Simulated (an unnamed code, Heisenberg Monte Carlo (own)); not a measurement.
# K2NiO2: the spin model worked by hand

Task: from a short table of exchange couplings for K2NiO2, derive the molecular field and what follows from it.

Method: PBEsol with U = 6 eV on Ni d; plane-wave spin-polarised DFT, collinear, PAW, exchange couplings from one run's states; PAW set soft_1, in the unnamed code.

In doubt: couplings from runs with rigid moments are approximate, which bears on exchange couplings and what follows from them.

### Step 1. The starting structure

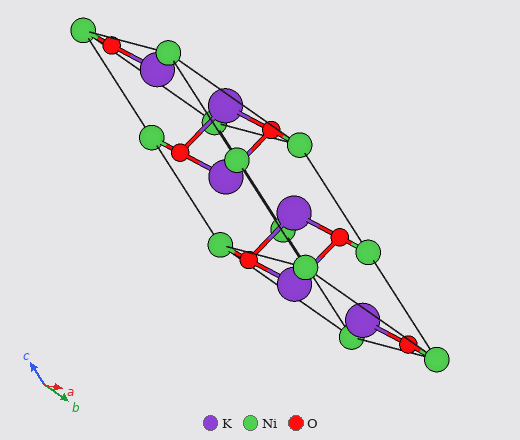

The starting structure, seen slightly off an axis (potassium purple, nickel green, oxygen red). Bonds to atoms that aren't drawn are left out. Some periodic images of atoms are drawn too.

### Step 2. What the run gave

Contents of input.yaml:

```yaml
crystal:
  lattice:
    - [-1.9764, 1.9764, 6.4192]
    - [1.9764, -1.9764, 6.4192]
    - [3.9528, 3.9528, -12.8384]
  atoms:
    - { symbol: K, position: [0.6574, 0.6574, 0.0] }
    - { symbol: K, position: [0.6574, 0.6574, 0.5] }
    - { symbol: K, position: [0.3426, 0.3426, 0.0] }
    - { symbol: K, position: [0.3426, 0.3426, 0.5] }
    - { symbol: Ni, position: [0.0, 0.0, 0.0], spin: 1.3 }
    - { symbol: Ni, position: [0.0, 0.0, 0.5], spin: -1.3 }
    - { symbol: O, position: [0.8686, 0.8686, 0.0] }
    - { symbol: O, position: [0.8686, 0.8686, 0.5] }
    - { symbol: O, position: [0.1314, 0.1314, 0.0] }
    - { symbol: O, position: [0.1314, 0.1314, 0.5] }
magnetization:
  spin_polarized: true
kpoints:
  mp_grid: { grid: [10, 10, 5] }
  band_path:
    path:
      - [0.0, 0.0, 0.0]
      - [-0.5, -0.5, 1.0]
      - [-0.2973977669, -0.7026022331, 1.0]
      - [0.2973977669, -0.2973977669, 0.0]
      - [0.0, 0.0, 0.0]
      - [0.0, 0.0, -0.5]
      - [0.2973977669, -0.2973977669, -0.5]
    npoints: 11
hamiltonian:
  xc: pbesol
  hubbard:
    sites: [{ species: Ni, l: d, u_eff: 6.0, starting_ns: occupation_matrices }]
    projectors: ortho-atomic
  pseudopotentials: { kind: paw, paw: { folder: soft_1 }, xc_functional: pbe }
scf:
  occupations: { method: fermi_dirac, width: 0.05 }
  lower_state_search: "off"
output:
  write_bands: true
  eigenstates:
    nscf_kmesh: { grid: [10, 10, 5] }
    top_band: c96
    exchange_couplings: { magnetic: [{ species: Ni }] }
checkpoint:
  read: ground.run
```

Launch:

```bash
> dft run input.yaml --threads 4 --pin off --max-ram 8192MiB --backend cpu --events-out ev --progress --plain --runs-dir out
```

Numbers of over 12 decimals in the logs are rounded to 6 here.

The log of the run:

```text
[...]
k-point 0 ↑: bands = [... 44 lower, 3.1522, 3.6285, 3.8250, 3.8552, 6.4147, 6.4782, 7.2620, 8.5445, ... 8 higher]
  k-point 1 ↑: bands = [... 44 lower, 3.1167, 3.5172, 3.7567, 3.8123, 6.4048, 6.4320, 7.4559, 8.5081, ... 8 higher]
  k-point 2 ↑: bands = [... 44 lower, 3.0612, 3.2796, 3.6033, 3.7920, 6.3660, 6.3899, 7.8416, 8.2558, ... 8 higher]
  k-point 92 ↓: bands = [... 44 lower, 3.0761, 3.2797, 3.5593, 3.8333, 6.3050, 6.4849, 8.6595, 8.8226, ... 8 higher]
Occupation matrices written to <dir>
[key lines of the parts left out:]
SCF converged after 13 iterations
Magnetization: 0.0000 μB (48.0000 up, 48.0000 down)
Free energy (F): -19914.262804 eV
Fermi energy:    5.059396 eV
```

Elapsed: 35 min, on 4 threads of Arm Neoverse V2, shared host; peak memory 5.1 GiB; 2.3 h of CPU time.

This run about the antiferromagnetic state, at constrained moments, gave the couplings below. The convention is E = −Σ J_ij e_i·e_j over ordered pairs of unit vectors, so every pair counts twice and J > 0 favours parallel moments. The Ni atoms that carry the moments see the same couplings, so one of them stands for all; s is +1 for neighbours whose moment is parallel in this state and −1 for opposed ones.

```
distance (Å)  neighbours z   s   J (meV)
        3.95             4  -1    -0.471
        5.59             4  +1    -0.199
        7.00             4  +1  -0.00116
        7.00             4  -1  -0.00674
```

Shells beyond 7.00 Å are left out: from this cut on the running sum stays, over the next shells, within 2.5 % of the sum out to 11.9 Å, so closeness to the program's value is partly built in; the exercise shows the formula.

### Step 3. The molecular field

In mean field each spin sees h = 2 J₀ m along its own direction, with J₀ = Σ z s J (the 2 comes from counting each pair twice). For classical unit spins m = coth x − 1/x with x = h/k_BT, which is x/3 for small x, so order sets in at k_BT = 2 J₀/3.

| distance (Å) | z × s × J | term (meV) | running J₀ (meV) | 2 J₀/3k_B (K) |
| --- | --- | --- | --- | --- |
| 3.95 | 4 × (-1) × (-0.471) | 1.88 | 1.88 | 14.6 |
| 5.59 | 4 × (+1) × (-0.199) | -0.796 | 1.09 | 8.42 |
| 7.00 | 4 × (+1) × (-0.00116) | -0.00464 | 1.08 | 8.38 |
| 7.00 | 4 × (-1) × (-0.00674) | 0.0270 | 1.11 | 8.59 |

With k_B = 0.08617 meV/K: T = 2 × 1.110 / (3 × 0.08617) = 8.59 K. The program, summing all shells, gives 8.60 K.

### Step 4. A check against total energies

The energy of a collinear order is −Σ z s J a spin, with the signs s of that order. Summed by program over every pair out to 11.9 Å, against the free energies of self-consistent runs at a smearing of 0.05 eV (meV a magnetic atom, above «antiferro q=(0,0,1/2) +−»; q in fractions of the reciprocal vectors of the smallest cell):

| typed order | from the couplings | self-consistent | largest moment (μB) |
| --- | --- | --- | --- |
| antiferro q=(0,1/2,0) +− | 0.318 | 0.397 | 1.33 |
| ferro + | 3.83 | 4.12 | 1.33 |

### Step 5. Summary of results

```
J₀ from the table                     : 1.11 meV
mean-field temperature by hand        : 8.59 K
mean-field temperature of the program : 8.60 K
```

In words: The table gives J₀ = 1.11 meV and a mean-field temperature of 8.59 K, 0.17 % from the program's value. Summed by distance, the neighbours at 3.95 Å support the order most, with 1.88 meV. The negative terms, 2 of 4, work against the order and lower J₀ by 0.801 meV together. The couplings miss the energies of the other orders by up to 20 %; leaving out the last 1 Å of pairs moves the sums by under 0.01 meV. Fluctuations lower the estimate: 1.97 K by Tyablikov, 2.71 K by Monte Carlo (own code), smoothed heat-capacity peak and 2.98 K by its susceptibility peak, against 8.60 K in mean field.

Caveats: In sibling runs with other settings (the kind of rotation and the Hubbard U; 3 of 3 at rigid moments) this order is in none of them the lowest by its couplings. This exercise is set only for crystals whose listed pairs give the program's mean-field value within 4 %, so that agreement is no test of the method. Temperatures are for classical spins of fixed length. The cell is a database entry; whether it is the phase that this substance takes at low temperature was not checked, so the results belong to this structure alone. The program's own search for lower states was off in the run that this rests on.

[Logs and program files are shortened in this print: banners, set-up blocks, solver, clock and traceback lines can be left out without a mark of their own.]

[Logs are printed without paths, hosts, clocks, repeated set-up lines and the standing remarks that a program may print on its own settings, such as how far it seeks lower states.]

[Hosts, paths, dates, database ids (printed as entryN), source tags and the programs' standing remarks are cut or masked in the printed files.]

[Where a cell is said to come from a database of computed structures, the database is the Materials Project.]
